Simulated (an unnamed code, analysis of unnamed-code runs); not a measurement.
## Charge state −1 of Cd_Zn in Li2ZnCl4 (Fd-3m)

How does the lattice of Li2ZnCl4 (Fd-3m) respond to Cd_Zn at charge −1, and which states lie at the filling edge? The model is a cell of 56 host atoms with 1 Zn taken out and 1 Cd put in.

Program: the unnamed code. Level of theory: plane-wave PAW DFT, PBEsol; relaxation and single points of a defect supercell at fixed charge in a uniform background. Results are calculated unless marked as measured.

### Step 1. Starting point

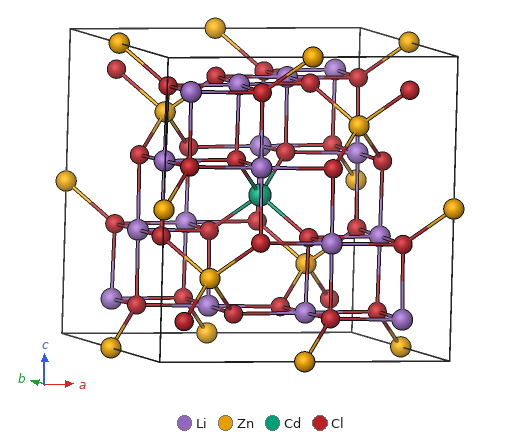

Start, viewed slightly off an axis; lithium purple, zinc orange, cadmium teal, chlorine red. Some periodic images of atoms are drawn too.

The cell holds 56 atoms: 16 Li, 7 Zn, 1 Cd and 32 Cl. Its edges and angles: a = 10.232 Å, b = 10.232 Å, c = 10.232 Å, α = 90.0°, β = 90.0°, γ = 90.0°. It derives from Li2ZnCl4 (space group Fd-3m). Nearest the centre at fractional (0.250, 0.250, 0.250): Cd21 at 0.00 Å, Cl33 at 2.28 Å, Cl49 at 2.28 Å, Cl25 at 2.28 Å, Cl53 at 2.28 Å, Li11 at 4.24 Å, Li6 at 4.24 Å, Li15 at 4.24 Å. The cell carries charge −1.

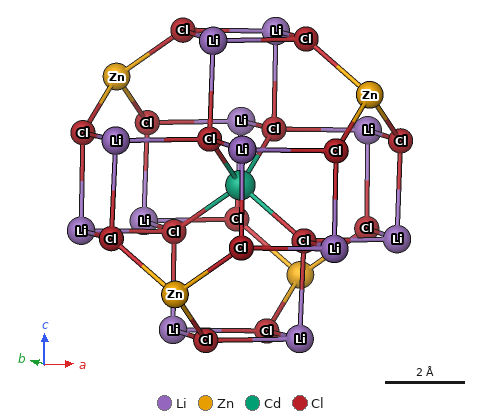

The atoms within 5 Å of the centre.

Screening for the image-charge correction: ε∞ = 3.24, ε0 = 8.04, from a response run on this crystal (DFPT, PBEsol) at that run's own cell.

The cell's shortest repeat is 10.2 Å.

The run is spin-polarised, with the moment locked to 1 μB.

### Step 2. Relaxing the atoms, PBEsol

Each atom starts 0.05 Å or so off its site in a random direction: a symmetric start keeps its symmetry, and would miss off-centre moves and Jahn–Teller distortions. Forces are taken at the zone centre alone. The cell holds 1 electron more than the neutral one, with a uniform background that keeps it neutral on the whole. The electron count is odd, so at least one spin is unpaired; this run locks the moment at 1 μB.

qm1_M1.relax_smeared/input.yaml reads:

```yaml
crystal:
  lattice:
    - [10.23227833, 0.0, 0.0]
    - [0.0, 10.23227833, 0.0]
    - [0.0, 0.0, 10.23227833]
  atoms:
    - { symbol: Li, position: [0.375, 0.375, 0.625] }
    - { symbol: Li, position: [0.375, 0.875, 0.125] }
    - { symbol: Li, position: [0.875, 0.375, 0.125] }
    - { symbol: Li, position: [0.875, 0.875, 0.625] }
    - { symbol: Li, position: [0.375, 0.125, 0.875] }
    - { symbol: Li, position: [0.375, 0.625, 0.375] }
    - { symbol: Li, position: [0.875, 0.125, 0.375] }
    - { symbol: Li, position: [0.875, 0.625, 0.875] }
    - { symbol: Li, position: [0.125, 0.125, 0.625] }
    - { symbol: Li, position: [0.125, 0.625, 0.125] }
    - { symbol: Li, position: [0.625, 0.125, 0.125] }
    - { symbol: Li, position: [0.625, 0.625, 0.625] }
    - { symbol: Li, position: [0.125, 0.375, 0.875] }
    - { symbol: Li, position: [0.125, 0.875, 0.375] }
    - { symbol: Li, position: [0.625, 0.375, 0.375] }
    - { symbol: Li, position: [0.625, 0.875, 0.875] }
    - { symbol: Zn, position: [0.0, 0.0, 0.0] }
    - { symbol: Zn, position: [0.0, 0.5, 0.5] }
    - { symbol: Zn, position: [0.5, 0.0, 0.5] }
    - { symbol: Zn, position: [0.5, 0.5, 0.0] }
    - { symbol: Cd, position: [0.25, 0.25, 0.25] }
    - { symbol: Zn, position: [0.25, 0.75, 0.75] }
    - { symbol: Zn, position: [0.75, 0.25, 0.75] }
    - { symbol: Zn, position: [0.75, 0.75, 0.25] }
    - { symbol: Cl, position: [0.37837204, 0.12162796, 0.12162796] }
    - { symbol: Cl, position: [0.37837204, 0.62162796, 0.62162796] }
    - { symbol: Cl, position: [0.87837204, 0.12162796, 0.62162796] }
    - { symbol: Cl, position: [0.87837204, 0.62162796, 0.12162796] }
    - { symbol: Cl, position: [0.37162796, 0.37162796, 0.87162796] }
    - { symbol: Cl, position: [0.37162796, 0.87162796, 0.37162796] }
    - { symbol: Cl, position: [0.87162796, 0.37162796, 0.37162796] }
    - { symbol: Cl, position: [0.87162796, 0.87162796, 0.87162796] }
    - { symbol: Cl, position: [0.37837204, 0.37837204, 0.37837204] }
    - { symbol: Cl, position: [0.37837204, 0.87837204, 0.87837204] }
    - { symbol: Cl, position: [0.87837204, 0.37837204, 0.87837204] }
    - { symbol: Cl, position: [0.87837204, 0.87837204, 0.37837204] }
    - { symbol: Cl, position: [0.37162796, 0.12837204, 0.62837204] }
    - { symbol: Cl, position: [0.37162796, 0.62837204, 0.12837204] }
    - { symbol: Cl, position: [0.87162796, 0.12837204, 0.12837204] }
    - { symbol: Cl, position: [0.87162796, 0.62837204, 0.62837204] }
    - { symbol: Cl, position: [0.12837204, 0.37162796, 0.62837204] }
    - { symbol: Cl, position: [0.12837204, 0.87162796, 0.12837204] }
    - { symbol: Cl, position: [0.62837204, 0.37162796, 0.12837204] }
    - { symbol: Cl, position: [0.62837204, 0.87162796, 0.62837204] }
    - { symbol: Cl, position: [0.12837204, 0.12837204, 0.87162796] }
    - { symbol: Cl, position: [0.12837204, 0.62837204, 0.37162796] }
    - { symbol: Cl, position: [0.62837204, 0.12837204, 0.37162796] }
    - { symbol: Cl, position: [0.62837204, 0.62837204, 0.87162796] }
    - { symbol: Cl, position: [0.12162796, 0.37837204, 0.12162796] }
    - { symbol: Cl, position: [0.12162796, 0.87837204, 0.62162796] }
    - { symbol: Cl, position: [0.62162796, 0.37837204, 0.62162796] }
    - { symbol: Cl, position: [0.62162796, 0.87837204, 0.12162796] }
    - { symbol: Cl, position: [0.12162796, 0.12162796, 0.37837204] }
    - { symbol: Cl, position: [0.12162796, 0.62162796, 0.87837204] }
    - { symbol: Cl, position: [0.62162796, 0.12162796, 0.87837204] }
    - { symbol: Cl, position: [0.62162796, 0.62162796, 0.37837204] }
  host:
    repeats: [1, 1, 1]
    atoms:
      - { symbol: Li, position: [0.375, 0.375, 0.625] }
      - { symbol: Li, position: [0.375, 0.875, 0.125] }
      # ... 54 more atoms of the perfect host
total_charge: -1
basis:
  ecutwfc: 420
  xc_grid: 2
hamiltonian:
  xc: pbesol
  pseudopotentials: { kind: paw, paw: { folder: soft_1 }, xc_functional: pbe }
kpoints:
  mp_grid: { grid: [1, 1, 1] }
magnetization:
  spin_polarized: true
  initial_magnetization: 1
  spin_locking: { lock_magnetization: hard }
scf:
  occupations: { method: fermi_dirac, width: 0.01 }
  max_iter: 80
output:
  forces: true
  charged_corrections:
    epsilon: 3.24
    static_epsilon: 8.04
    defect_position: [0.25, 0.25, 0.25]
relax:
  f_tol: 0.01
  max_steps: 80
  random_displacement: { amplitude: 0.05, seed: 2841 }
checkpoint:
  write: "../qm1_M1.relax_smeared.run"
  compress: false
  write_wavefunctions: true
  write_every: 100000
```

Command:

```
$ dft run input.yaml --threads 4 --pin off --max-ram 7536MiB --backend cpu --events-out ev --progress --plain --runs-dir out
```

Numbers of over 12 decimals in the logs are rounded to 6 here.

Output:

```text
[... repeated set-up lines and file paths are left out, and long positions are rounded to six places ...]
Engine: dft, aarch64-unknown-linux-gnu
Pseudopotentials: kind: paw
Pseudopotential: Li, paw, valence charge 3, recommended cutoff 420 eV (normal), soft_1/Li.paw
Pseudopotential: Zn, paw, valence charge 12, recommended cutoff 420 eV (normal), soft_1/Zn.paw
Pseudopotential: Cd, paw, valence charge 20, recommended cutoff 420 eV (normal), soft_1/Cd.paw
Pseudopotential: Cl, paw, valence charge 7, recommended cutoff 420 eV (normal), soft_1/Cl.paw
Functional definition: PBEsol
  exchange = pbesol_x
  correlation = pbesol_c
Crystal: 56 atoms, lattice volume = 1071.315 Å³
Basis set: ecut = 420 eV, 20863 PW (Γ), exchange–correlation on 144×144×144 points (8 copies of the dense FFT grid, shifted against one another)
Bands: 245, of which v1, the nominal top of the filled ones, is band 189 counted from 1 (188 counted from 0)
Symmetry: 1 space group operations
k-points: 1
Non-local potential: Li, projectors of the file, l = 0: 3, l = 1: 2, l = 2: 1
Non-local potential: Zn, projectors of the file, l = 0: 2, l = 1: 2, l = 2: 3, l = 3: 1
Non-local potential: Cd, projectors of the file, l = 0: 3, l = 1: 2, l = 2: 2, l = 3: 1
Non-local potential: Cl, projectors of the file, l = 0: 2, l = 1: 2, l = 2: 1
PAW form: soft (Blöchl's): semilocal exchange-correlation on the pseudo side does not see the compensation charge
PAW frozen core: Zn, regenerated for the run's functional, and the local potential with it (the file was generated under x = pbe(κ = 0.804, μ = 0.219515), c = pbe(β = 0.066725))
PAW frozen core: Cd, regenerated for the run's functional, and the local potential with it (the file was generated under x = pbe(κ = 0.804, μ = 0.219515), c = pbe(β = 0.066725))
PAW frozen core: Cl, regenerated for the run's functional, and the local potential with it (the file was generated under x = pbe(κ = 0.804, μ = 0.219515), c = pbe(β = 0.066725))
PAW one-centre angular grid: Li, 110 points (default); XC on 64 Gauss nodes
PAW one-centre angular grid: Zn, 590 points (default); XC on 64 Gauss nodes
PAW one-centre angular grid: Cd, 590 points (default); XC on 64 Gauss nodes
PAW one-centre angular grid: Cl, 110 points (default); XC on 64 Gauss nodes
Initial density: superposition of atomic densities (chi_scale 0.1, normalization cell, long waves kept (reshape's long-wave potential 0.27 eV rms))
Starting moments: Σ|m| = 1 μB on 56 of 56 sites
Initial wavefunctions: pseudopotential atomic-orbital guess
Functional: x = pbesol(κ = 0.804, μ = 0.123457), c = pbesol(β = 0.046)
SCF iter   1: F=—  HF=-68439.209947 eV  |F-HF|=—  |Δ(HF+E_count)|=         —  Δρ=3.97e-2 (↑3.85e-2 ↓3.97e-2)  dr2=4.87e1  dr2_m=2.55e-2  M=1.000 μB ∫|m|=1.005 μB  β_m=0.30  ethr=3.10e-3  ⟨swp⟩=8.0  Hψ=2582  notcnv=0  defer=80
preconditioner: auto → Resta (q_TF=auto, 2.292 Å⁻¹)  ε∞=3.3  [insulator: Δε(μ)=0.172 eV  Ē_g=13.653 eV  σ=0.010 eV  W_gap=1.00  n_scr=202 (ndim 8)  ℏωp=20.8 eV  f_vac=0.000  D(μ)=0.04/eV (n_scr^D=0)  ε∞_Penn≈3.3]
spin=Collinear: Resta preconditioning applied to the charge; magnetization (m = ρ↑ − ρ↓) channel mixes plain (no charge-response kernel on spin).
SCF iter   2: F=—  HF=-68425.792156 eV  |F-HF|=—  |Δ(HF+E_count)|=    1.34e1  Δρ=1.84e-2 (↑1.72e-2 ↓1.84e-2)  dr2=1.20e1  dr2_m=9.44e-3  M=1.000 μB ∫|m|=1.012 μB  β_m=0.41  ethr=3.10e-3  ⟨swp⟩=3.0  Hψ=970  notcnv=0  defer=98
SCF iter   3: F=—  HF=-68421.851229 eV  |F-HF|=—  |Δ(HF+E_count)|=    3.94e0  Δρ=4.70e-3 (↑4.21e-3 ↓4.70e-3)  dr2=1.04e0  dr2_m=2.36e-3  M=1.000 μB ∫|m|=1.046 μB  β_m=0.54  ethr=3.10e-3  ⟨swp⟩=3.5  Hψ=881  notcnv=0  defer=98
SCF iter   4: F=—  HF=-68421.735073 eV  |F-HF|=—  |Δ(HF+E_count)|=   1.16e-1  Δρ=2.04e-3 (↑2.04e-3 ↓1.91e-3)  dr2=1.59e-1  dr2_m=5.56e-4  M=1.000 μB ∫|m|=1.059 μB  β_m=0.75  ethr=2.76e-4  ⟨swp⟩=4.0  Hψ=978  notcnv=0  defer=96
SCF iter   5: F=—  HF=-68421.826246 eV  |F-HF|=—  |Δ(HF+E_count)|=   9.12e-2  Δρ=1.24e-3 (↑1.24e-3 ↓1.18e-3)  dr2=4.30e-2  dr2_m=1.36e-4  M=1.000 μB ∫|m|=1.074 μB  β_m=0.71  ethr=4.23e-5  ⟨swp⟩=3.5  Hψ=805  notcnv=0  defer=96
SCF iter   6: F=—  HF=-68421.818290 eV  |F-HF|=—  |Δ(HF+E_count)|=   7.96e-3  Δρ=5.84e-4 (↑5.84e-4 ↓5.30e-4)  dr2=9.81e-3  dr2_m=8.15e-5  M=1.000 μB ∫|m|=1.076 μB  β_m=0.59  ethr=1.14e-5  ⟨swp⟩=3.0  Hψ=890  notcnv=0  defer=96
SCF iter   7: F=—  HF=-68421.815285 eV  |F-HF|=—  |Δ(HF+E_count)|=   3.00e-3  Δρ=1.26e-4 (↑1.26e-4 ↓1.10e-4)  dr2=5.78e-4  dr2_m=4.72e-6  M=1.000 μB ∫|m|=1.076 μB  β_m=0.76  ethr=2.60e-6  ⟨swp⟩=2.5  Hψ=687  notcnv=0  defer=96
SCF iter   8: F=—  HF=-68421.817101 eV  |F-HF|=—  |Δ(HF+E_count)|=   1.82e-3  Δρ=7.48e-5 (↑7.48e-5 ↓7.47e-5)  dr2=1.60e-4  dr2_m=2.24e-7  M=1.000 μB ∫|m|=1.077 μB  β_m=0.88  ethr=1.53e-7  ⟨swp⟩=2.0  Hψ=832  notcnv=0  defer=96
SCF iter   9: F=—  HF=-68421.817172 eV  |F-HF|=—  |Δ(HF+E_count)|=   7.08e-5  Δρ=2.14e-5 (↑2.14e-5 ↓1.95e-5)  dr2=1.36e-5  dr2_m=8.23e-8  M=1.000 μB ∫|m|=1.077 μB  β_m=0.82  ethr=4.24e-8  ⟨swp⟩=2.0  Hψ=667  notcnv=0  defer=96
SCF iter  10: F=—  HF=-68421.817176 eV  |F-HF|=—  |Δ(HF+E_count)|=   3.38e-6  Δρ=4.92e-6 (↑4.92e-6 ↓4.58e-6)  dr2=8.08e-7  dr2_m=9.63e-9  M=1.000 μB ∫|m|=1.077 μB  β_m=0.87  ethr=6.63e-10  ⟨swp⟩=4.0  Hψ=1475  notcnv=0
SCF iter  11: F=-68421.817176 eV  HF=-68421.817176 eV  |F-HF|=4.05e-7  |Δ(HF+E_count)|=   8.84e-7  Δρ=3.78e-6 (↑3.78e-6 ↓3.74e-6)  dr2=3.50e-7  dr2_m=1.26e-9  M=1.000 μB ∫|m|=1.077 μB  ethr=2.14e-10  ⟨swp⟩=4.0  Hψ=1216  notcnv=0
SCF 1 converged in 11 iterations: F = -68421.817176 eV  dr2 = 3.50e-7
  greatest PAW one-centre occupation: 1.000 electrons in one spin orbital (limit 2), on the Cd atom at site 20 (counted from 0), in its partial waves of l = 0
relax step   1: F+E_penalty+E_count = -68421.81717609 eV  Δ(F+E_penalty+E_count) = +0.000e0 eV  max|allowed force component| = 1.979e0 eV/Å  Δτ_max = 0.0000 Å  (11 SCF iters, dr2 threshold 2.50e-6 eV, accepted)
[... the SCF cycles and remarks between the steps are left out from here to the last step ...]
relax step   2: F+E_penalty+E_count = -68422.78309141 eV  Δ(F+E_penalty+E_count) = -9.659e-1 eV  max|allowed force component| = 4.519e-1 eV/Å  Δτ_max = 0.1947 Å  (6 SCF iters, dr2 threshold 1.00e-4 eV, accepted)
relax step   3: F+E_penalty+E_count = -68422.93737692 eV  Δ(F+E_penalty+E_count) = -1.543e-1 eV  max|allowed force component| = 1.003e-1 eV/Å  Δτ_max = 0.0699 Å  (7 SCF iters, dr2 threshold 1.28e-5 eV, accepted)
relax step   4: F+E_penalty+E_count = -68422.97049303 eV  Δ(F+E_penalty+E_count) = -3.312e-2 eV  max|allowed force component| = 4.429e-2 eV/Å  Δτ_max = 0.0432 Å  (9 SCF iters, dr2 threshold 6.29e-7 eV, accepted)
relax step   5: F+E_penalty+E_count = -68422.94975690 eV  Δ(F+E_penalty+E_count) = +2.074e-2 eV  max|allowed force component| = 9.359e-2 eV/Å  Δτ_max = 0.0684 Å  (10 SCF iters, dr2 threshold 1.23e-7 eV, rejected (line search))
relax step   6: F+E_penalty+E_count = -68422.97951689 eV  Δ(F+E_penalty+E_count) = -9.024e-3 eV  max|allowed force component| = 2.289e-2 eV/Å  Δτ_max = 0.0228 Å  (9 SCF iters, accepted)
relax step   7: F+E_penalty+E_count = -68422.98104087 eV  Δ(F+E_penalty+E_count) = -1.524e-3 eV  max|allowed force component| = 3.318e-3 eV/Å  Δτ_max = 0.0102 Å  (8 SCF iters, dr2 threshold 1.02e-7 eV, accepted)
iter 1 solved again at ethr=1.88e-12 eV; its pass at ethr=3.10e-3 eV (dr2=7.10e-9 eV) is discarded
SCF iter   1: F=—  HF=-68422.981041 eV  |F-HF|=—  |Δ(HF+E_count)|=         —  Δρ=4.72e-7 (↑4.72e-7 ↓3.97e-7)  dr2=7.02e-9  dr2_m=3.64e-10  M=1.000 μB ∫|m|=1.071 μB  β_m=0.30  ethr=1.88e-12  ⟨swp⟩=2.0  Hψ=1736  notcnv=0  defer=95
SCF iter   2: F=-68422.981041 eV  HF=-68422.981041 eV  |F-HF|=8.00e-10  |Δ(HF+E_count)|=  3.93e-10  Δρ=3.28e-7 (↑3.28e-7 ↓2.81e-7)  dr2=3.21e-9  dr2_m=2.08e-10  M=1.000 μB ∫|m|=1.071 μB  ethr=1.86e-12  ⟨swp⟩=2.0  Hψ=875  notcnv=0
SCF 8 converged in 2 iterations: F = -68422.981041 eV  dr2 = 3.21e-9
relax step   8: F+E_penalty+E_count = -68422.98104087 eV  Δ(F+E_penalty+E_count) = -1.630e-9 eV  max|allowed force component| = 3.319e-3 eV/Å  Δτ_max = 0.0000 Å  (2 SCF iters, accepted)
NSCF: frozen V_eff on 1 k-points
the band table was solved once a step of the walk had ended and its energy, with any forces and stress, was formed, with the checks that follow a solve (2516 applications of the Hamiltonian). They found nothing against the state; [...]
SCF converged after 2 iterations
Magnetization: 1.0000 μB (189.0000 up, 188.0000 down)
Absolute magnetization: 1.0804 μB (∫|ρ↑−ρ↓|, with the PAW one-centre terms)
Spin contamination: 0.0007 ħ² per cell (⟨S²⟩ above its minimum at these occupations)
Per-site moments (μB) at R_I (Å): [(0.00200425, 0.987618), (0.00200383, 0.987639), (0.00200477, 0.987538), [... 53 left out ...]
Free energy (F): -68422.981041 eV
Harris-Foulkes:  -68422.981041 eV  (|F-HF|=8.00e-10)
Internal energy: -68422.981041 eV  (E = F + TS)
E sigma→0 (E₀):  -68422.981041 eV
Entropy (-TS):   -0.000000 eV (-0.000 meV/atom)
Fermi energy:    6.279049 (↑ 6.355009, ↓ 4.356688) eV
--- Per-component energies (eV) ---
  E_band       = -2598.505349
  E_kinetic    = 6643.442749
  E_local      = -30091.687245  (includes V_loc(G=0)·N_el)
  E_nonlocal   = 6595.915875
  E_hartree    = 11304.064636
  E_xc         = -4259.373056
  E_vxc        = -4470.584424  (∫ρ·V_xc dr)
  E_paw        = -37960.171831  (= ΣΔE_a)
  E_vpaw       = -3883.727788  (= ΣTr[D̂ρ^β])
  E_aug_tail   = 0.006122  (compensation charges beyond the density's cutoff)
  E_ewald      = -20663.611572
  E_core_change = 8.433282  (= ΣΔE_core)
  E_smearing   = -0.000000  (= −TS)
  E_closure    = -0.000000  (closes the sum)
  E_deformation_potential = -10.917339  (in the stress; not in F)
  Σ components = -68422.981041   (vs F -68422.981041, Δ=0.00e0)
--- Forces (eV/Å), atoms counted from 1 ---
  atom   1  Li    -0.00007114    -0.00005896    -0.00037641
  atom   2  Li    -0.00010712     0.00065414     0.00035231
  [... 4 atoms left out ...]
  atom   7  Li     0.00039111     0.00043118    -0.00010264
  [... 6 atoms left out ...]
  atom  14  Li     0.00050878     0.00049156    -0.00013317
  atom  15  Li    -0.00040776    -0.00055078    -0.00057832
  [... 5 atoms left out ...]
  atom  21  Cd    -0.00015533    -0.00016296     0.00000231
  [... 3 atoms left out ...]
  atom  25  Cl     0.00122531    -0.00112758    -0.00092378
  [... 7 atoms left out ...]
  atom  33  Cl     0.00153400     0.00111703     0.00152750
  [... 15 atoms left out ...]
  atom  49  Cl    -0.00093318     0.00123243    -0.00144360
  [... 3 atoms left out ...]
  atom  53  Cl    -0.00067245    -0.00087850     0.00141301
  [... 3 atoms left out ...]
  max |Σ_I F_I| component: 5.85e-6 eV/Å
--- Charged-cell corrections in eV (Makov–Payne, q = -1.000 e, ε = 8.040) ---
  F (periodic)     = -68422.981041  (uncorrected; the corrections below are reported, never added to it)
  E_corr1          = +0.248312  (monopole, q²α_M/2εL)
  F Makov-Payne    = -68422.732729  (F + E_corr1; no measured alignment; for a localised charge, not one spread in a band: unchecked)
  no potential alignment in this run, which stands beside a crystal: run the host's input off dft write-host-input, and read the two finished runs by dft place-levels (neither reads a slab, a wire or a sheet, whose cell leaves a vacuum)
--- Band table (eV) ---
  k-point 0 ↑: bands = ["-97.1943", "-58.2988", "-58.2987", "-58.2987", [... 237 left out ...] "12.0672", "12.0672", "12.1255", "12.2694"]
  k-point 0 ↓: bands = ["-97.1840", "-58.2804", "-58.2804", "-58.2803", [... 237 left out ...] "12.0911", "12.0911", "12.1416", "12.2883"]
--- Relaxed structure (8 steps of the walk, 7 accepted, 0 SCFs on fresh bases) ---
  F+E_penalty+E_count = -68422.98104087 eV   max|allowed force component| = 3.319e-3 eV/Å
  atoms:
    - { symbol: Li, position: [0.378472, 0.378679, 0.627094] }
    - { symbol: Li, position: [0.378485, 0.873111, 0.121524] }
    [... 4 atoms left out ...]
    - { symbol: Li, position: [0.872936, 0.121531, 0.378682] }
    [... 6 atoms left out ...]
    - { symbol: Li, position: [0.121321, 0.873148, 0.378689] }
    - { symbol: Li, position: [0.626884, 0.378710, 0.378731] }
    [... 5 atoms left out ...]
    - { symbol: Cd, position: [0.249961, 0.250080, 0.250134] }
    [... 3 atoms left out ...]
    - { symbol: Cl, position: [0.393919, 0.106083, 0.106092] }
    [... 7 atoms left out ...]
    - { symbol: Cl, position: [0.393908, 0.394133, 0.394129] }
    [... 15 atoms left out ...]
    - { symbol: Cl, position: [0.105923, 0.394089, 0.106169] }
    [... 3 atoms left out ...]
    - { symbol: Cl, position: [0.105894, 0.106108, 0.394108] }
    [... 3 atoms left out ...]
```

Run time: 99 s. Hardware: 4 threads of Arm Neoverse V1, shared host; peak memory 1.8 GiB; 6.4 min of CPU time.

Relaxation path:

```csv
step,energy less that of the first step (eV),largest force component (eV/Å)
1,0.0000,1.9790
2,-0.9659,0.4519
3,-1.1202,0.1003
4,-1.1533,0.0443
5,-1.1326,0.0936
6,-1.1623,0.0229
7,-1.1639,0.0033
8,-1.1639,0.0033
```

Relaxation step 5 was tried and not accepted.

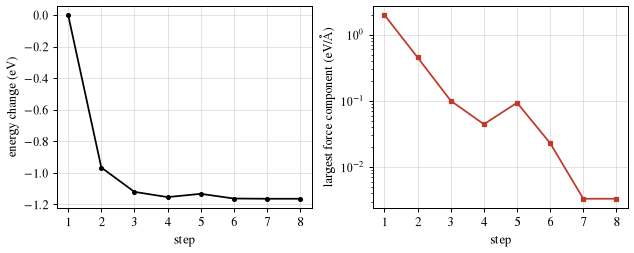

Energy and largest force along the relaxation.

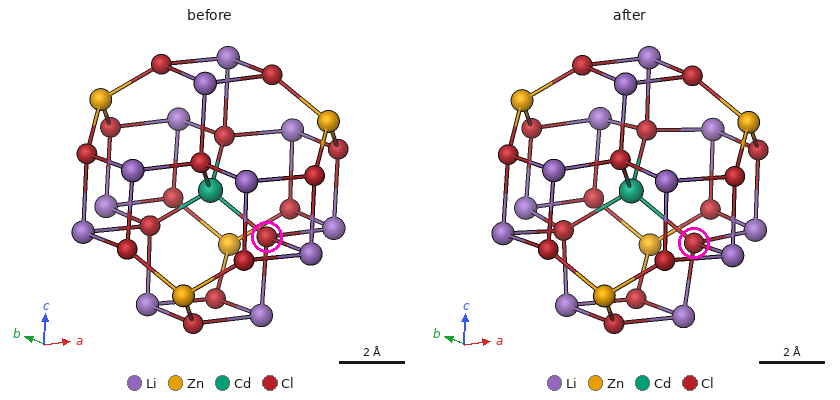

Before and after: the atoms that start within 5 Å of the centre. Cl25, which moves most, is ringed if it is among them.

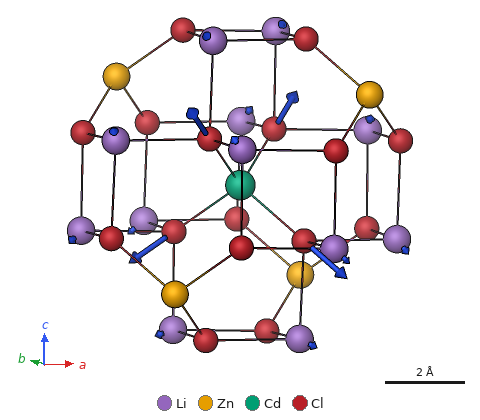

Displacements in the relaxation from the typed sites near the centre, exaggerated; the longest in the cell stands for 0.28 Å.

The atoms that moved most (Å, from the sites as typed, ahead of the random displacement):

```csv
atom,dx,dy,dz,length
Cl25,0.160,-0.160,-0.160,0.277
Cl33,0.160,0.160,0.160,0.277
Cl53,-0.160,-0.160,0.160,0.277
Cl49,-0.160,0.160,-0.159,0.277
Li15,0.020,0.037,0.037,0.056
Li2,0.036,-0.020,-0.037,0.056
Li6,0.037,0.020,0.037,0.056
Li5,0.037,-0.037,-0.020,0.056
```

The largest force component ends at 0.0033 eV/Å, within the tolerance of 0.01 eV/Å. The energy fell by 1.16 eV, counted from the randomly displaced start.

Neighbours of Cd21 at the end:

```csv
atom,distance (Å)
Cl33,2.552
Cl25,2.552
Cl49,2.552
Cl53,2.552
Cl47,4.244
Cl43,4.245
Cl37,4.245
Cl30,4.245
Cl29,4.245
Cl42,4.245
Cl38,4.245
Cl45,4.245
Cl41,4.245
Cl39,4.245
Cl31,4.246
Cl46,4.246
```

(Continued in part 2 of 2.)

[Logs are printed without paths, hosts, clocks, repeated set-up lines and the standing remarks that a program may print on its own settings, such as how far it seeks lower states.]

[Hosts, paths, dates, database ids (printed as entryN), source tags and the programs' standing remarks are cut or masked in the printed files.]

[A defect's name tells the site on which it was built; relaxed atoms can leave that site.]

[For some hosts the program warned that the k-mesh of the response run may be too coarse for force constants and the static dielectric constant; such warnings are not shown here.]
